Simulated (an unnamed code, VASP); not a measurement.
# WS2 (Tungstenite) in two plane-wave programs

Wanted: the spread between two codes on one cell, functional and k mesh.

Method: plane waves, with VASP 6.6.1 beside it; single point at PBEsol, in the unnamed code.

### 1. Set-up

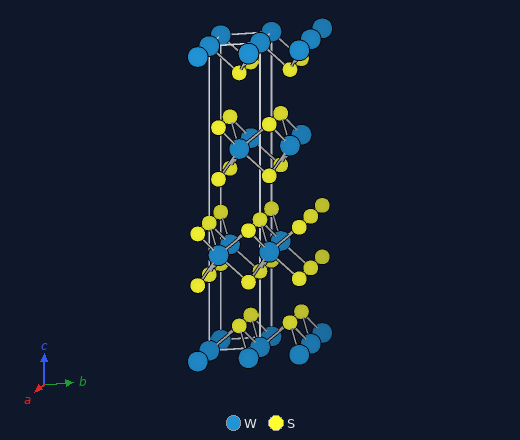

The starting structure, seen slightly off an axis (tungsten blue, sulfur yellow). 2×2×1 cells are drawn. This picture shows the conventional cell, with its axes. Bonds to atoms that aren't drawn are left out. Some periodic images of atoms are drawn too.

### 2. The unnamed code: single point, PBEsol

The unnamed code runs on its default PAW (the set named soft_2) files.

A single point gives forces, pressure and levels at one fixed geometry, so differences don't come from the geometry; what else differs is listed under the comparison.

File input.yaml:

```yaml
crystal:
  lattice:
    - [1.579, 0.9116360751, 6.1633333333]
    - [-1.579, 0.9116360751, 6.1633333333]
    - [0.0, -1.8232721501, 6.1633333333]
  atoms:
    - { symbol: W, position: [0.0, 0.0, 0.0] }
    - { symbol: S, position: [0.581, 0.581, 0.581] }
    - { symbol: S, position: [0.7503, 0.7503, 0.7503] }
hamiltonian:
  xc: pbesol
  pseudopotentials: { kind: paw }
kpoints:
  mp_grid: { grid: [8, 8, 8] }
scf:
  occupations: { method: gaussian, width: 0.05 }
  n_extra_bands: 4
output:
  forces: true
  stress: true
  eigenvalues: true
```

On the command line:

```console
> dft run input.yaml --threads 2 --pin off --max-ram 4608MiB --backend cpu --events-out ev --progress --plain --runs-dir out
```

Numbers of over 12 decimals in the logs are rounded to 6 here.

The log of the run:

```text
basis.fft_grid_basis auto: the FFT boxes are laid along the combinations [[1, 0, -1], [0, 1, -1], [0, 0, 1]] of the cell's own vectors, 3.158, 3.158 and 6.427 Å long. The dense box has 24×24×45 points. Along the cell's own vectors, as sized, it would have 45×45×45, 3.52 times as many. Of the 6 symmetry operations that the crystal satisfies within crystal.symmetry.tolerance (time reversal apart; of a slab, those that  [...]
scf.n_extra_bands = 4 over 13 filled bands (N_el = 26.0): the run solves 17 bands
Engine: dft, aarch64-unknown-linux-gnu
Pseudopotentials: kind: paw
Pseudopotential: W, paw, valence charge 14, recommended cutoff 420 eV (normal), W.paw
Pseudopotential: S, paw, valence charge 6, recommended cutoff 420 eV (normal), S.paw
Functional definition: PBEsol
  exchange = pbesol_x
  correlation = pbesol_c
Crystal: 3 atoms, lattice volume = 53.232 Å³
Basis set: ecut = 420 eV, 1011 PW (Γ), FFT grids on a1−a3, a2−a3, a3, exchange–correlation on 48×48×90 points (8 copies of the dense FFT grid, shifted against one another)
Bands: 17, of which v1, the nominal top of the filled ones, is band 13 counted from 1 (12 counted from 0)
Symmetry: 6 space group operations
Space group: R3m (ITA 160), of the structure as read, at distance tolerance 3.8e-5 Å
k-points: 65 of 512 (time reversal used)
Non-local potential: W, projectors of the file, l = 0: 3, l = 1: 2, l = 2: 2, l = 3: 1
Non-local potential: S, projectors of the file, l = 0: 2, l = 1: 2, l = 2: 2
PAW form: soft (Blöchl's): semilocal exchange-correlation on the pseudo side does not see the compensation charge
PAW frozen core: W, regenerated for the run's functional, and the local potential with it (the file was generated under x = pbe(κ = 0.804, μ = 0.219515), c = pbe(β = 0.066725))
PAW frozen core: S, regenerated for the run's functional, and the local potential with it (the file was generated under x = pbe(κ = 0.804, μ = 0.219515), c = pbe(β = 0.066725))
PAW one-centre angular grid: W, 590 points (default); XC on 64 Gauss nodes
PAW one-centre angular grid: S, 110 points (default); XC on 64 Gauss nodes
Initial density: superposition of atomic densities (neutral atoms: chi_scale 0, normalization atom), corrected by the library's trained network
Initial wavefunctions: pseudopotential atomic-orbital guess
Functional: x = pbesol(κ = 0.804, μ = 0.123457), c = pbesol(β = 0.046)
SCF iter   1: F=—  HF=-12029.071665 eV  |F-HF|=—  |Δ(HF+E_count)|=         —  Δρ=8.30e-3  dr2=5.80e-2  ethr=1.77e-3  ⟨swp⟩=5.9  Hψ=6394  notcnv=0
preconditioner: auto → none  [insulator: Δε(μ)=1.112 eV  Ē_g=8.788 eV  σ=0.050 eV  W_gap=1.00  n_scr=16 (ndim 8)  ℏωp=21.6 eV  f_vac=0.015  D(μ)=0.00/eV (n_scr^D=0)  ε∞_Penn≈7.0]
SCF iter   2: F=—  HF=-12029.090297 eV  |F-HF|=—  |Δ(HF+E_count)|=   1.86e-2  Δρ=9.32e-3  dr2=1.60e-1  ethr=2.23e-4  ⟨swp⟩=3.4  Hψ=2621  notcnv=0  recentre
SCF iter   3: F=—  HF=-12029.064738 eV  |F-HF|=—  |Δ(HF+E_count)|=   2.56e-2  Δρ=3.61e-3  dr2=5.85e-3  ethr=2.23e-4  ⟨swp⟩=3.0  Hψ=1961  notcnv=0
SCF iter   4: F=—  HF=-12029.065754 eV  |F-HF|=—  |Δ(HF+E_count)|=   1.02e-3  Δρ=1.03e-3  dr2=1.87e-4  ethr=2.25e-5  ⟨swp⟩=2.1  Hψ=1712  notcnv=0
SCF iter   5: F=—  HF=-12029.066001 eV  |F-HF|=—  |Δ(HF+E_count)|=   2.47e-4  Δρ=2.52e-4  dr2=3.73e-5  ethr=7.19e-7  ⟨swp⟩=2.0  Hψ=1590  notcnv=0
SCF iter   6: F=—  HF=-12029.065997 eV  |F-HF|=—  |Δ(HF+E_count)|=   3.93e-6  Δρ=1.19e-4  dr2=1.37e-5  ethr=1.43e-7  ⟨swp⟩=2.0  Hψ=1613  notcnv=0
SCF iter   7: F=—  HF=-12029.065997 eV  |F-HF|=—  |Δ(HF+E_count)|=   1.88e-7  Δρ=4.79e-5  dr2=1.92e-6  ethr=5.25e-8  ⟨swp⟩=1.7  Hψ=1392  notcnv=0
SCF iter   8: F=-12029.065997 eV  HF=-12029.065997 eV  |F-HF|=8.38e-9  |Δ(HF+E_count)|=   2.04e-7  Δρ=9.47e-6  dr2=4.78e-8  ethr=3.85e-10  ⟨swp⟩=4.2  Hψ=5041  notcnv=0
SCF 1 converged in 8 iterations: F = -12029.065997 eV  dr2 = 4.78e-8
  greatest PAW one-centre occupation: 1.000 electrons in one spin orbital (limit 2), on the W atom at site 0 (counted from 0), in its partial waves of l = 0
SCF converged after 8 iterations
Free energy (F): -12029.065997 eV
Harris-Foulkes:  -12029.065997 eV  (|F-HF|=8.38e-9)
Internal energy: -12029.065997 eV  (E = F + TS)
E sigma→0 (E₀):  -12029.065997 eV
Fermi energy:    12.214426 eV
--- Per-component energies (eV) ---
  E_band       = -189.025361
  E_kinetic    = 666.616101
  E_local      = -1759.401865  (includes V_loc(G=0)·N_el)
  E_nonlocal   = 60.346279
  E_hartree    = 697.892558
  E_xc         = -458.678435
  E_vxc        = -414.970355  (∫ρ·V_xc dr)
  E_paw        = -9604.506802  (= ΣΔE_a)
  E_vpaw       = -137.399997  (= ΣTr[D̂ρ^β])
  E_aug_tail   = -0.000066  (compensation charges beyond the density's cutoff)
  E_ewald      = -1631.679458
  E_core_change = 0.345691  (= ΣΔE_core)
  E_smearing   = -0.000000  (= −TS)
  E_closure    = -0.000000  (closes the sum)
  Σ components = -12029.065997   (vs F -12029.065997, Δ=0.00e0)
--- Forces (eV/Å), atoms counted from 1 ---
  atom   1  W      0.00000000    -0.00000000    -0.59957816
  atom   2  S      0.00000000     0.00000000     0.36845454
  atom   3  S      0.00000000     0.00000000     0.23128158
  max |Σ_I F_I| component: 1.58e-4 eV/Å
--- Stress (GPa, compression-positive) ---
       -0.971540       0.000000       0.000000
        0.000000      -0.971540       0.000000
        0.000000       0.000000       0.067175
  P = ⅓ Tr σ = -0.6253 GPa (-6.253 kbar)
--- Band table (eV; the first three rows and the last of 65) ---
  k-point 0: bands = [... 9 lower, 9.3571, 9.3571, 10.0915, 10.4194, 13.8315, 13.8315, 14.1954, 14.1954]
  k-point 1: bands = [... 9 lower, 8.5123, 8.9711, 10.1758, 10.5116, 13.4268, 13.8840, 13.9308, 14.3311]
  k-point 2: bands = [... 9 lower, 8.2276, 9.0178, 9.7246, 10.0336, 12.9778, 13.6628, 14.4943, 15.0352]
  k-point 64: bands = [... 9 lower, 8.0823, 9.3896, 9.3896, 11.6569, 13.9473, 13.9473, 14.0340, 14.0340]
```

Wall time 5.2 s (2 threads of Arm Neoverse N1, shared host); peak memory 0.35 GiB; 10 s of CPU time.

Reading the cycles: dr2 is the Hartree energy of the density residual (eV), the measure of convergence; HF is the Harris–Foulkes estimate of the energy, which meets the free energy F at convergence.

The run ends at a pressure of -0.63 GPa, with forces up to 0.60 eV/Å.

### 3. VASP: single point, PBEsol

The same cell, functional, mesh and smearing now go to VASP, with its own data sets and cutoff.

Lines of VASP's logs that name or quote its potential files are left out.

File INCAR:

```
SYSTEM = WS2
PREC = Accurate
ENCUT = 400
EDIFF = 1E-05
NELM = 100
ISMEAR = 0
SIGMA = 0.05
LREAL = .FALSE.
ALGO = Normal
GGA = PS
NBANDS = 15
LASPH = .TRUE.
LORBIT = 11
LWAVE = .FALSE.
LCHARG = .FALSE.
KPAR = 4
```

File POSCAR:

```
WS2
1.0
    1.5790000000      0.9116360751      6.1633333333
   -1.5790000000      0.9116360751      6.1633333333
    0.0000000000     -1.8232721501      6.1633333333
W S
1 2
Direct
    0.0000000000      0.0000000000      0.0000000000
    0.5810000000      0.5810000000      0.5810000000
    0.7503000000      0.7503000000      0.7503000000
```

File KPOINTS:

```
Automatic mesh
0
Gamma
8 8 8
0 0 0
```

The projector-augmented-wave data sets are W and S (PBE family, release 64).

On the command line:

```console
> mpirun -np 4 vasp_std
```

The log of the run:

```text
[banner, memory and clock lines left out]
running    4 mpi-ranks, on    1 nodes
 distrk:  each k-point on    1 cores,    4 groups
 distr:  one band on    1 cores,    1 groups

 POSCAR found type information on POSCAR W S
 POSCAR found :  2 types and       3 ions
|                                                                             |
|               ----> ADVICE to this user running VASP <----                  |
|                                                                             |
|     You enforced a specific xc type in the INCAR file but a different       |
|     [... a line on the potential file left out ...]
|     I HOPE YOU KNOW WHAT YOU ARE DOING!                                     |
|                                                                             |

 LDA part: xc-table for (Slater+PW92), standard interpolation
 POSCAR, INCAR and KPOINTS ok, starting setup
 FFT: planning ... GRIDC
 FFT: planning ... GRID_SOFT
 FFT: planning ... GRID
 WAVECAR not read
 entering main loop
       N       E                     dE             d eps       ncg     rms          rms(c)
DAV:   1     0.617265138367E+02    0.61727E+02   -0.69687E+03  2030   0.846E+02
DAV:   2    -0.224686354593E+02   -0.84195E+02   -0.79538E+02  2604   0.205E+02
DAV:   3    -0.266089524726E+02   -0.41403E+01   -0.41119E+01  2518   0.461E+01
DAV:   4    -0.266583448588E+02   -0.49392E-01   -0.49364E-01  2566   0.565E+00
DAV:   5    -0.266593430801E+02   -0.99822E-03   -0.99814E-03  2643   0.781E-01    0.290E+01
DAV:   6    -0.255312347285E+02    0.11281E+01   -0.28338E+00  2930   0.124E+01    0.126E+01
DAV:   7    -0.253766516082E+02    0.15458E+00   -0.86867E-01  2195   0.757E+00    0.675E+00
DAV:   8    -0.253209288021E+02    0.55723E-01   -0.14060E-01  2503   0.309E+00    0.105E+00
DAV:   9    -0.253193827011E+02    0.15461E-02   -0.15615E-02  2482   0.922E-01    0.531E-01
DAV:  10    -0.253186295585E+02    0.75314E-03   -0.66145E-03  2532   0.526E-01    0.177E-01
DAV:  11    -0.253185446581E+02    0.84900E-04   -0.77502E-04  2468   0.192E-01    0.630E-02
DAV:  12    -0.253185507842E+02   -0.61262E-05   -0.21520E-05  2244   0.411E-02
   1 F= -.25318551E+02 E0= -.25318551E+02  d E =-.574772E-12
```

Parts of OUTCAR (step 3):

```text
ion  position               nearest neighbor table
   1  0.000  0.000  0.000-   3 2.39   3 2.39   3 2.39   2 2.42   2 2.42   2 2.42
   2  0.581  0.581  0.581-   1 2.42   1 2.42   1 2.42
   3  0.750  0.750  0.750-   1 2.39   1 2.39   1 2.39

  LATTYP: Found a trigonal (rhomboedric) cell.
 ALAT       =     6.4273633094
 COS(alpha) =     0.8792940837

 Subroutine GETGRP returns: Found  6 space group operations
 (whereof  6 operations were pure point group operations)

The static configuration has the point symmetry C_3v.

 Found     65 irreducible k-points:

   k-points           NKPTS =     65   k-points in BZ     NKDIM =     65   number of bands    NBANDS=     15

   dimension x,y,z NGX =    42 NGY =   42 NGZ =   42
   dimension x,y,z NGXF=    84 NGYF=   84 NGZF=   84

   ENCUT  =  400.0 eV  29.40 Ry    5.42 a.u.  10.48 10.48 10.48*2*pi/ulx,y,z

   NELECT =      18.0000    total number of electrons

 k-points in reciprocal lattice and weights: Automatic mesh
   0.00000000  0.00000000  0.00000000       0.002
   0.12500000  0.00000000  0.00000000       0.012
   0.25000000  0.00000000  0.00000000       0.012
   0.37500000  0.00000000  0.00000000       0.012
   0.50000000  0.00000000  0.00000000       0.006
   0.12500000  0.12500000  0.00000000       0.012
   0.25000000  0.12500000  0.00000000       0.023
   0.37500000  0.12500000  0.00000000       0.023
   0.50000000  0.12500000  0.00000000       0.023
[...]
-0.37500000  0.50000000  0.37500000       0.012
   0.50000000  0.50000000  0.50000000       0.002

 average (electrostatic) potential at core
       1 -39.6602       2 -85.7883       3 -85.8023

 E-fermi :   6.5149

 k-point     1 :       0.0000    0.0000    0.0000
  band No.  band energies     occupation
    ...
      5       2.7717      2.00000
      6       4.0356      2.00000
      7       4.0356      2.00000
      8       4.7638      2.00000
      9       5.0806      2.00000
     10       8.5094      0.00000
     11       8.5094      0.00000
     12       8.8686      0.00000
     13       8.8686      0.00000
     14      11.0406      0.00000
    ...

 k-point     2 :       0.1250    0.0000    0.0000
  band No.  band energies     occupation
    ...
      5       3.0273      2.00000
      6       3.1921      2.00000
      7       3.6491      2.00000
      8       4.8400      2.00000
      9       5.1715      2.00000
     10       8.1007      0.00000
     11       8.5660      0.00000
     12       8.6030      0.00000
     13       9.0039      0.00000
     14      12.1266      0.00000
    ...

 k-point     3 :       0.2500    0.0000    0.0000
  band No.  band energies     occupation
    ...
      5       1.9543      2.00000
      6       2.9042      2.00000
      7       3.6930      2.00000
      8       4.3837      2.00000
      9       4.6926      2.00000
     10       7.6481      0.00000
     11       8.3285      0.00000
     12       9.1856      0.00000
     13       9.6975      0.00000
     14      12.9342      0.00000
    ...

  Total       -0.4689539     -0.4689539     -0.0544640     -0.0000000     -0.0000000      0.0000000
  in kB      -14.1146525    -14.1146525     -1.6392652     -0.0000000     -0.0000000      0.0000000
  external PRESSURE =      -9.9561901 kB  Pullay stress =       0.0000000 kB

  energy-cutoff  :      400.00
  volume of cell :       53.23
      direct lattice vectors                 reciprocal lattice vectors
     1.579000000  0.911636075  6.163333333     0.316656111  0.182821491  0.054083288
    -1.579000000  0.911636075  6.163333333    -0.316656111  0.182821491  0.054083288
     0.000000000 -1.823272150  6.163333333     0.000000000 -0.365642982  0.054083288

 POSITION                                       TOTAL-FORCE (eV/Angst)
 -----------------------------------------------------------------------------------
      0.00000      0.00000      0.00000         0.000000     -0.000000     -0.605873
      0.00000      0.00000     10.74269         0.000000      0.000000      0.394170
      0.00000      0.00000     13.87305         0.000000      0.000000      0.211703
 -----------------------------------------------------------------------------------
    total drift:                               -0.000000      0.000000      0.000700

  FREE ENERGIE OF THE ION-ELECTRON SYSTEM (eV)
  ---------------------------------------------------
  free  energy   TOTEN  =       -25.3185507842 eV

  energy  without entropy=      -25.3185507842  energy(sigma->0) =      -25.31855078

 total charge
# of ion       s       p       d       tot
------------------------------------------
    1        0.566   0.721   4.308   5.594
    2        1.355   2.332   0.000   3.687
    3        1.353   2.349   0.000   3.703
--------------------------------------------------
tot          3.275   5.402   4.308  12.984

[... 3 further parts left out ...]
```

The run ends at a pressure of -1.00 GPa, with forces up to 0.61 eV/Å.

### 4. Comparison

Known differences besides the PAW data sets themselves: the data sets hold 26 valence electrons in the unnamed code (default PAW (the set named soft_2) files) and 18 in VASP; the cutoff is 420 eV in the unnamed code and 400 eV in VASP; the unnamed code makes its cores anew for this functional, VASP keeps those of its PBE data sets. Total energies have different zeros and are not compared.

Both answers:

```
              quantity  unnamed  VASP  difference
        pressure (GPa)   -0.63  -1.00       +0.37
gap on the k mesh (eV)   1.121  1.145      -0.024
```

Forces (eV/Å; atoms numbered as in POSCAR):

```
atom       unnamed x, y, z          VASP x, y, z
  W1  0.000, 0.000, -0.600  0.000, 0.000, -0.606
  S2   0.000, 0.000, 0.368   0.000, 0.000, 0.394
  S3   0.000, 0.000, 0.231   0.000, 0.000, 0.212
```

The forces differ by 11 meV/Å r.m.s., which is 4.4 % of the r.m.s. force of 0.25 eV/Å (both taken over all components).

### 5. Summary of results

```
r.m.s. force difference (single point, PBEsol) : 4.4 % of the r.m.s. force
```

In words: The r.m.s. force difference is 4.4 % of the r.m.s. force (single point, PBEsol), beyond the 3 % picked in this series as the mark of a large difference. Differences of this kind measure data sets and numerical settings, not the functional's error against experiment.

[Lines on the potential files, build, host, timing and source positions are cut from VASP's logs without a mark.]

[Logs are printed without paths, hosts, clocks, repeated set-up lines and the standing remarks that a program may print on its own settings, such as how far it seeks lower states.]

[Hosts, paths, dates, database ids (printed as entryN), source tags and the programs' standing remarks are cut or masked in the printed files.]
